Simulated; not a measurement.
# V_Mg (−1) in a 72-atom cell of MgH2 (P4_2/mnm), part 2 of 2

Aim: the structure, spin and electronic states of V_Mg in MgH2 (P4_2/mnm) with charge −1. The model is a cell of 72 host atoms with 1 Mg taken out.

Plane-wave PAW DFT, PBEsol; relaxation and single points of a defect supercell at fixed charge in a uniform background.

So far: Starting point; Geometry, PBEsol.

### 2. Geometry, PBEsol (continued)

Level of this step: plane-wave PAW DFT, PBEsol; relaxation of all atoms of a defect supercell at fixed charge in a uniform background.

Relaxation path:

```
step  energy less that of the first step (eV)  largest force component (eV/Å)
   1                                   0.0000                          0.7270
   2                                  -0.5599                          0.3322
   3                                  -0.6652                          0.1644
   4                                  -0.6754                          0.0671
   5                                  -0.6704                          0.0763
   6                                  -0.6855                          0.0140
```

Relaxation step 5 was tried and not accepted.

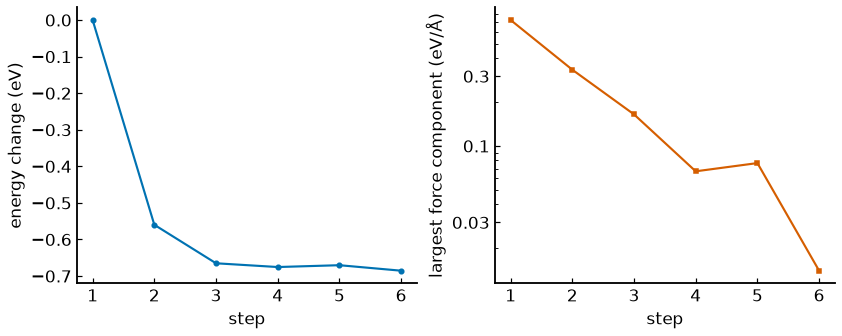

Energy and largest force along the relaxation.

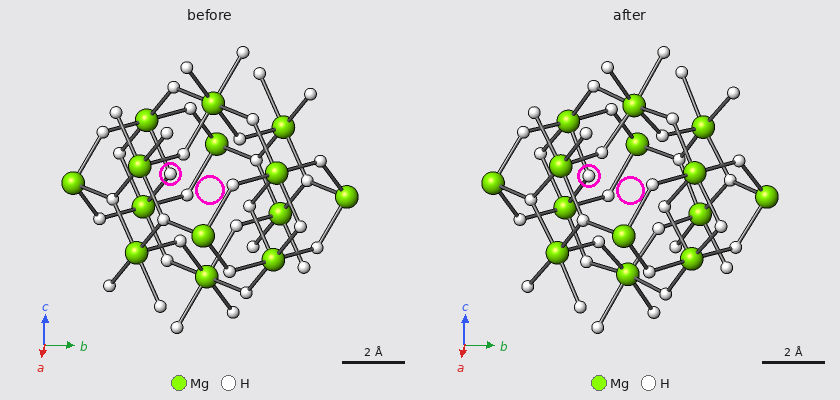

Before and after: the atoms that start within 5 Å of the centre. H15, which moves most, is ringed if it is among them. A ring with no atom in it marks the empty centre.

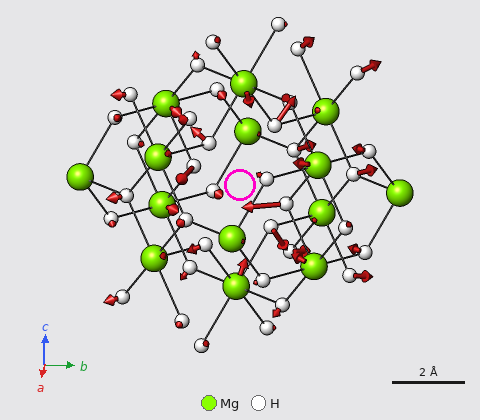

Displacements in the relaxation from the typed sites near the centre, exaggerated, the mean shift taken out; the longest in the cell stands for 0.20 Å. A ring marks the centre wherever it is empty.

The atoms that moved most (Å, from the sites as typed, ahead of the random displacement, the mean shift of all atoms taken out):

```csv
atom,dx,dy,dz,length
H15,0.197,-0.049,0.000,0.203
H70,0.055,-0.169,-0.005,0.178
H28,-0.072,0.062,-0.118,0.151
H34,-0.052,0.071,0.102,0.135
H29,-0.082,0.071,-0.024,0.111
H33,-0.073,0.084,0.000,0.111
H35,-0.078,0.075,0.000,0.109
H21,-0.066,0.082,0.025,0.108
```

The largest force component ends at 0.0140 eV/Å, within the tolerance of 0.02 eV/Å. The energy fell by 0.69 eV, counted from the randomly displaced start.

Neighbours of the ideal centre at the end:

```
atom  distance (Å)
 H15         1.834
 H70         1.851
 H48         1.992
 H54         2.028
 H34         2.087
 H28         2.094
Mg62         2.922
Mg56         2.933
```

### 3. Levels and charges at this geometry

Defect states can disperse in a cell of this size, so the energy is taken again at a 2×2×2 shifted mesh, on the relaxed structure. This run also reports how far each state near the gap is spread, and the spin density at the nuclei.

The sampling is now a 2×2×2 shifted mesh.

Contents of qm1_M1.point/input.yaml:

```yaml
crystal:
  checkpoint: "../qm1_M1.relax.run"
  host: checkpoint
total_charge: -1
basis:
  ecutwfc: 420
  xc_grid: 2
hamiltonian:
  xc: pbesol
kpoints:
  mp_grid: { grid: [2, 2, 2], shift: [0.5, 0.5, 0.5] }
magnetization:
  spin_polarized: true
  initial_magnetization: 1
  spin_locking: { lock_magnetization: hard }
scf:
  occupations: { method: fermi_dirac, width: 0.01 }
  max_iter: 80
output:
  forces: true
  eigenvalues: true
  charged_corrections:
    epsilon: [4.16, 4.16, 4.21]
    static_epsilon: [11.89, 11.89, 8.5]
    defect_position: [0.5, 0.5, 0.666667]
  eigenstates: { localisation: true }
  populations: true
  efg: {}
  band_densities: [{ bands: [v1, v1] }, { bands: [c1, c1] }]
  write_density: true
  write_potential: true
  volumetric_format: npy
  elf: true
checkpoint:
  read: "../qm1_M1.relax.run"
  write: "../qm1_M1.point.run"
  compress: false
  write_wavefunctions: false
  write_every: 100000
```

The run is started by

```sh
dft run input.yaml --threads 4 --pin off --max-ram 7536MiB --backend cpu --events-out ev --progress --plain --runs-dir out
```

Numbers of over 12 decimals in the logs are rounded to 6 here.

Log:

```text
[...]
crystal.checkpoint: the structure is that of <dir>, a `relax` run, at its step 6: its result, under pbesol at a charge of -1 e; 71 atoms read, 0 with a starting moment; crystal.structure_sha256 for this input is
[...]
Crystal: 71 atoms, lattice volume = 723.489 Å³
Basis set: ecut = 420 eV, 14111 PW (Γ), exchange–correlation on 120×120×128 points (8 copies of the dense FFT grid, shifted against one another)
Bands: 211, of which v1, the nominal top of the filled ones, is band 140 counted from 1 (139 counted from 0)
Symmetry: 1 space group operations
[...]
k-points: 4 of 8 (time reversal used)
[...]
Stability of the state it starts from, as read at its close in the collinear treatment: not read negative (Ritz values of 1 − χ₀K, real part plus size of imaginary part, from 0.97 to 1.1, by its mixing steps under no symmetry); [...]
Starting moments: Σ|m| = 1 μB on 71 of 71 sites; this step starts from the density that it was given
[...]
iter 1 solved again at ethr=2.07e-6 eV; its pass at ethr=3.10e-3 eV (dr2=5.78e-3 eV) is discarded
[...]
SCF iter   9: F=-44733.055933 eV  HF=-44733.055933 eV  |F-HF|=2.40e-10  |Δ(HF+E_count)|=   2.07e-9  Δρ=8.53e-8 (↑8.53e-8 ↓8.10e-8)  dr2=2.24e-10  dr2_m=8.17e-12  M=1.000 μB ∫|m|=1.047 μB  ethr=2.24e-12  ⟨swp⟩=6.0  Hψ=5800  notcnv=0
SCF 1 converged in 9 iterations: F = -44733.055933 eV  dr2 = 2.24e-10
[...]
SCF converged after 9 iterations
[...]
Magnetization: 1.0000 μB (140.0000 up, 139.0000 down)
Absolute magnetization: 1.0464 μB (∫|ρ↑−ρ↓|, with the PAW one-centre terms)
[...]
Per-site moments (μB) at R_I (Å): [(0.00035896, 0.792064), (0.000338101, 0.798694), (0.00606903, 0.792064), [... 68 left out ...]
Free energy (F): -44733.055933 eV
[...]
Internal energy: -44733.055933 eV  (E = F + TS)
E sigma→0 (E₀):  -44733.055933 eV
Entropy (-TS):   -0.000000 eV (-0.000 meV/atom)
Fermi energy:    1.996330 (↑ 3.672768, ↓ 1.968492) eV
[...]
--- Forces (eV/Å), atoms counted from 1 ---
  atom   1  Mg    -0.01140092    -0.00998393    -0.00860174
  atom   2  Mg    -0.00188154     0.00434139    -0.00592575
  [... 4 atoms left out ...]
  atom   7  Mg     0.00067448    -0.00129659     0.02130959
  [... 7 atoms left out ...]
  atom  15  H     -0.02432771     0.00853184    -0.00446738
  [... 12 atoms left out ...]
  atom  28  H     -0.00768797     0.00661100     0.02723128
  [... 5 atoms left out ...]
  atom  34  H     -0.01261454     0.00935351    -0.01883173
  [... 13 atoms left out ...]
  atom  48  H      0.00632841    -0.00933775    -0.00735623
  [... 5 atoms left out ...]
  atom  54  H     -0.00051390     0.00564483     0.00290104
  [... 1 atom left out ...]
  atom  56  Mg     0.02877866    -0.02316762     0.03369433
  [... 5 atoms left out ...]
  atom  62  Mg     0.02306597    -0.02805426    -0.03377886
  [... 4 atoms left out ...]
  atom  67  Mg     0.00373552    -0.00165671    -0.01593852
  [... 2 atoms left out ...]
  atom  70  H     -0.00680903     0.02229937     0.00631443
  [... 1 atom left out ...]
  max |Σ_I F_I| component: 1.34e-6 eV/Å
--- PAW observables at the nuclei: V_zz in 10²¹ V/m², potentials from the cell's mean, atoms counted from 1 ---
  [... 12 lines on atoms farther from the defect left out ...]
  atom   7  Mg V_zz =    -0.801783   η = 0.9340   by run symmetry: allowed
            electrostatic potential = -1096.685404 V   contact ρ = 7762.873774 e/Å³   contact ρ_s (e/Å³): all electrons +0.041518, valence +0.041962
  [... 14 lines on atoms farther from the defect left out ...]
  atom  15  H  V_zz =    +0.336855   η = 0.9026   by run symmetry: allowed
[...]
atom  28  H  V_zz =    +0.864798   η = 0.1499   by run symmetry: allowed
[...]
atom  34  H  V_zz =    +0.846506   η = 0.1581   by run symmetry: allowed
[...]
atom  48  H  V_zz =    +0.720788   η = 0.1880   by run symmetry: allowed
[...]
atom  54  H  V_zz =    +0.755578   η = 0.1721   by run symmetry: allowed
[...]
atom  56  Mg V_zz =    -0.521000   η = 0.9379   by run symmetry: allowed
[...]
atom  62  Mg V_zz =    -0.578130   η = 0.6917   by run symmetry: allowed
[...]
atom  67  Mg V_zz =    -0.833760   η = 0.8352   by run symmetry: allowed
[...]
atom  70  H  V_zz =    +0.356651   η = 0.8974   by run symmetry: allowed
[...]
F Makov-Payne    = n/a  (the rows are of the electrons' constant alone; dft place-levels tells what screens the charge)
[...]
--- Band table (eV; the first three rows and the last of 8) ---
[...]
[... further k-points left out ...]
--- Löwdin populations: 71 sites ---
  site symbol       q [e]    m [muB]
     0     Mg      8.5646     0.0003
     1     Mg      8.5707    -0.0001
  [... 4 atoms left out ...]
     6     Mg      8.5773    -0.0004
  [... 7 atoms left out ...]
    14      H      1.4837     0.1938
  [... 12 atoms left out ...]
    27      H      1.6345     0.0241
  [... 5 atoms left out ...]
    33      H      1.6305     0.0282
  [... 13 atoms left out ...]
    47      H      1.5582     0.1234
  [... 5 atoms left out ...]
    53      H      1.5717     0.1069
  [... 1 atom left out ...]
    55     Mg      8.5795     0.0046
  [... 5 atoms left out ...]
    61     Mg      8.5797     0.0046
  [... 4 atoms left out ...]
    66     Mg      8.5771    -0.0004
  [... 2 atoms left out ...]
    69      H      1.5091     0.1615
  [... 1 atom left out ...]
  spilling = 0.007673 (of n_electrons = 279.000000)
--- Band densities, each state counted as filled ---
  window                                       electrons  max residual (eV)  cut levels
  bands: [v1, v1]                    1.000000 + 1.000000             1.6e-4           0
  bands: [c1, c1]                    1.000000 + 1.000000             1.3e-4           0
```

It took 1.9 min on 4 threads of Arm Neoverse V1, shared host; peak memory 3.1 GiB.

The column dr2 measures how far the density is from self-consistency, as an energy; F and HF (Harris–Foulkes) agree once it is small.

Under PBEsol at a 2×2×2 shifted mesh the largest force component on this structure is 0.03 eV/Å.

States next to the filling edge at the first k-point, on the run's own zero (eigenstates.tsv). The participation number counts the atoms that a state is spread over, of 71; bands count from 0.

```
spin  band  energy (eV)  occupation  participation  largest share on  share
down   133        1.396        1.00           16.2               H42   0.17
down   134        1.458        1.00           23.6               H68   0.10
down   135        1.575        1.00           26.1               H70   0.10
down   136        1.691        1.00           25.7               H70   0.12
down   137        1.779        1.00           11.8               H54   0.16
down   138        1.831        1.00           14.1               H34   0.17
down   139        2.106        0.00           13.7               H15   0.17
down   140        5.472        0.00           66.6              Mg55   0.02
down   141        6.103        0.00           44.5              Mg50   0.04
down   142        6.140        0.00           52.1               Mg8   0.04
down   143        6.261        0.00           60.5               H64   0.03
  up   134        1.377        1.00           20.8               H22   0.13
  up   135        1.415        1.00           32.3               H70   0.09
  up   136        1.565        1.00           33.1               H54   0.07
  up   137        1.650        1.00           12.0               H28   0.19
  up   138        1.731        1.00           17.0               H34   0.13
  up   139        1.841        1.00           30.3               H70   0.09
  up   140        5.459        0.00           66.6              Mg55   0.02
  up   141        6.092        0.00           44.5              Mg50   0.04
  up   142        6.122        0.00           52.0               Mg8   0.04
  up   143        6.249        0.00           60.5               H64   0.03
  up   144        6.556        0.00           55.5               H57   0.03
```

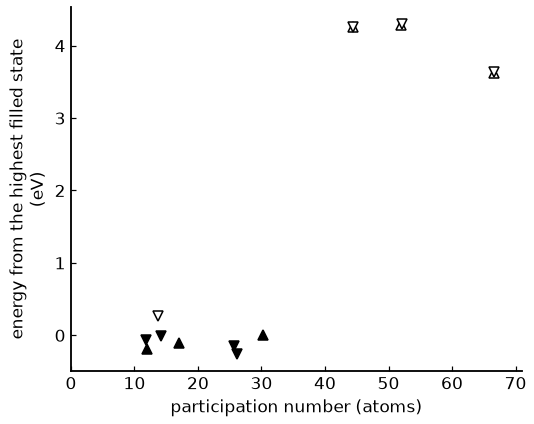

States next to the filling edge at the first k-point: energy against spread. Filled marks are occupied, open marks empty; triangles up and down are the spins.

Under PBEsol at the first k-point of a 2×2×2 shifted mesh, the highest filled state is spin up, spread over 30 of 71 atoms, and the lowest empty one, 0.27 eV above it, is spin down, spread over 14 of 71 atoms.

Valence electrons by atom (Löwdin), nearest atoms first, with the excess over far atoms of the same element, which can also hold differences between inequivalent host sites (the log counts sites from 0):

| atom | distance from the centre (Å) | electrons | excess |
| --- | --- | --- | --- |
| H15 | 1.83 | 1.484 | -0.192 |
| H70 | 1.85 | 1.509 | -0.166 |
| H48 | 1.99 | 1.558 | -0.117 |
| H54 | 2.03 | 1.572 | -0.104 |
| H34 | 2.09 | 1.630 | -0.045 |
| H28 | 2.09 | 1.634 | -0.041 |
| Mg62 | 2.92 | 8.580 | 0.009 |
| Mg56 | 2.93 | 8.580 | 0.009 |

The largest moments in the atoms' spheres: H15 0.14, H70 0.12, H48 0.09, H54 0.07, H34 0.02, H28 0.02 μB.

Contact couplings A = (2/3) μ0 ge μB gN μN ρs / (2S h), for each element's most abundant magnetic isotope:

| atom | isotope | distance from the centre (Å) | contact spin density (e/Å³) | A (MHz) |
| --- | --- | --- | --- | --- |
| H15 | 1H | 1.83 | 0.450 | 298.2 |
| H70 | 1H | 1.85 | 0.377 | 249.9 |
| H48 | 1H | 1.99 | 0.287 | 190.2 |
| H54 | 1H | 2.03 | 0.249 | 165.2 |
| H34 | 1H | 2.09 | 0.0694 | 46.0 |
| H28 | 1H | 2.09 | 0.0595 | 39.4 |
| H53 | 1H | 3.48 | 0.0532 | 35.2 |
| H51 | 1H | 3.45 | 0.0531 | 35.2 |
| H16 | 1H | 3.99 | 0.0416 | 27.6 |
| H10 | 1H | 3.99 | 0.0395 | 26.1 |

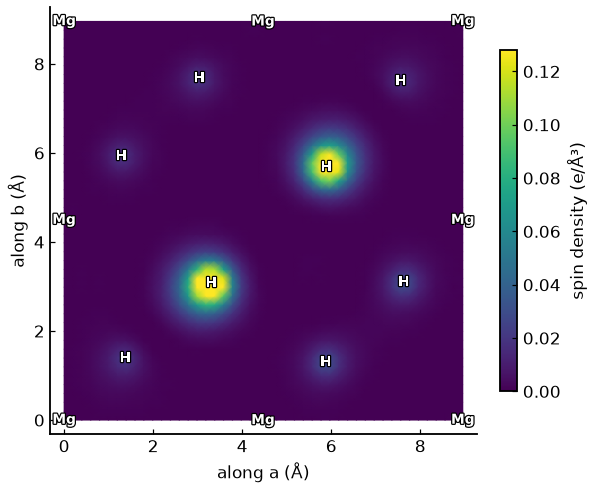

Spin density in the ab plane at fractional z = 0.667, through the centre, with atoms of Mg and H within 0.45 Å of it.

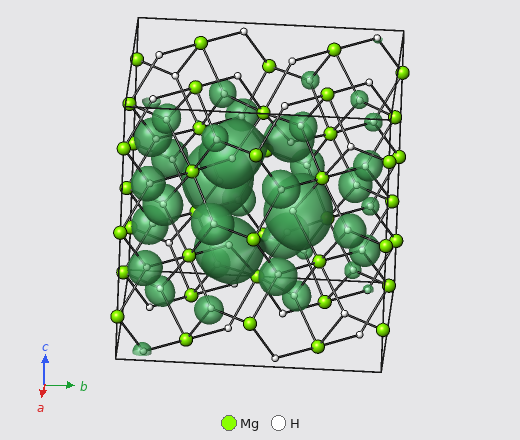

Surface of spin density = 0.0036 e/Å³, which holds about 70 % of the integral of its size.

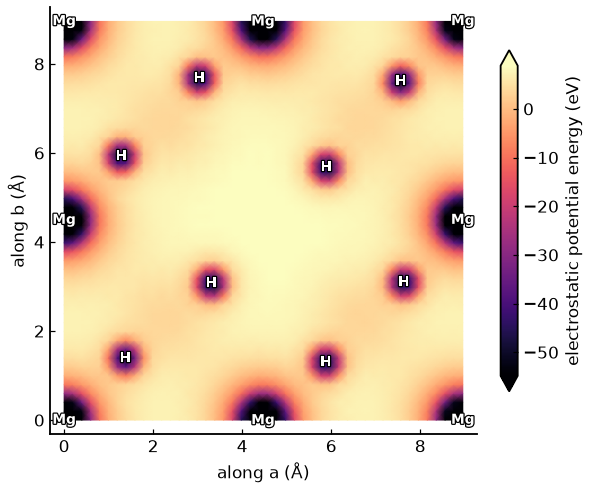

Electrostatic potential energy in the ab plane at fractional z = 0.667, through the centre, with atoms of Mg and H within 0.45 Å of it. With pseudopotentials it is smooth inside the atoms' cores, unlike the true potential.

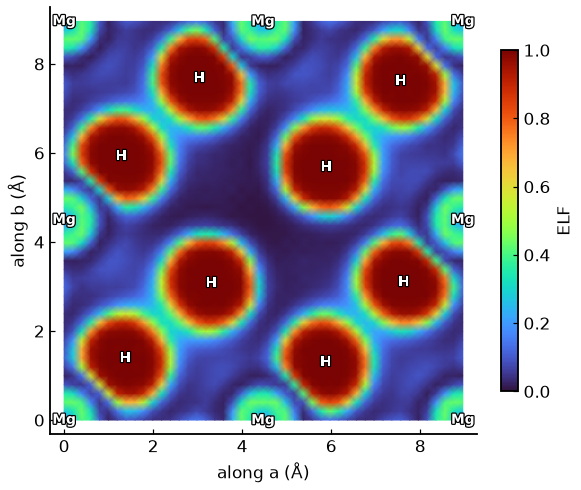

ELF in the ab plane at fractional z = 0.667, through the centre, with atoms of Mg and H within 0.45 Å of it. It is the smooth field of the valence electrons, not physical close to the nuclei.

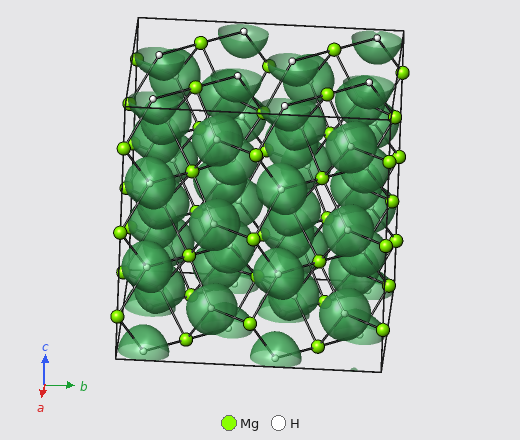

Surface of ELF = 0.85.

From the caveats of place-levels on the PBEsol run of this state at a 2×2×2 shifted mesh, each cut to its opening words:

- charge −1 (1 μB): it parts from the run at its places by a charge that spreads by about 2.1 Å along one vector (1.6 Å or more is wide), by the spins about the atoms, where the [...]
- charge −1 (1 μB): its displacements don't fall off away from the defect: farther atoms stand 0.017 Å off the host's places

### 4. Summary of results

| Property | Result |
| --- | --- |
| charge | −1 |
| total moment | 1.00 μB, locked in the input |
| energy gained in the first finished relaxation of this state as set up | 0.69 eV, from the randomly displaced start |
| largest displacement from the ideal sites | 0.20 Å |
| atoms nearest to the centre | H 1.83, H 1.85, H 1.99, H 2.03, H 2.09, H 2.09 Å |
| highest filled state at the first k-point | spin up, spread over 30 of 71 atoms |
| lowest empty state at the first k-point | 0.27 eV above it, spin down, spread over 14 of 71 atoms |
| largest moment in an atom's sphere | 0.14 μB on H15 |

In words: At charge −1 the cell relaxes by 0.69 eV from its start (a figure that depends in part on that start) in its first finished relaxation; after the last one (PBEsol) atoms stand up to 0.20 Å from the ideal sites; at the first k-point the highest filled state is spread over 30 of 71 atoms and the lowest empty one lies 0.27 eV above it. place-levels (PBEsol) holds charge −1 at 1 μB, and puts (0/−1) at 4.00 eV (no change of the lowest state) and (−1/−2) at 0.87 eV (no change of the lowest state) above the valence top, with a gap of 3.47 eV. The energy fell by 0.685 eV from the randomly displaced start; against the sites as typed, H15 ends farthest off, by 0.20 Å, once the mean shift is taken out. Against a neutral run at the same places, place-levels reads the difference in charge as wide (2.10 Å where it is widest against the cell, wide from 1.55 Å); the carrier so read can be that of either run. Limits: the images are only 9.0 Å apart; PBEsol makes the gap too small and tends to spread out bound carriers.

[Logs are printed without paths, hosts, clocks, repeated set-up lines and the standing remarks that a program may print on its own settings, such as how far it seeks lower states.]

[Hosts, paths, dates, database ids (printed as entryN), source tags and the programs' standing remarks are cut or masked in the printed files.]

[A defect's name tells the site on which it was built; relaxed atoms can leave that site.]

[For some hosts the program warned that the k-mesh of the response run may be too coarse for force constants and the static dielectric constant; such warnings are not shown here.]
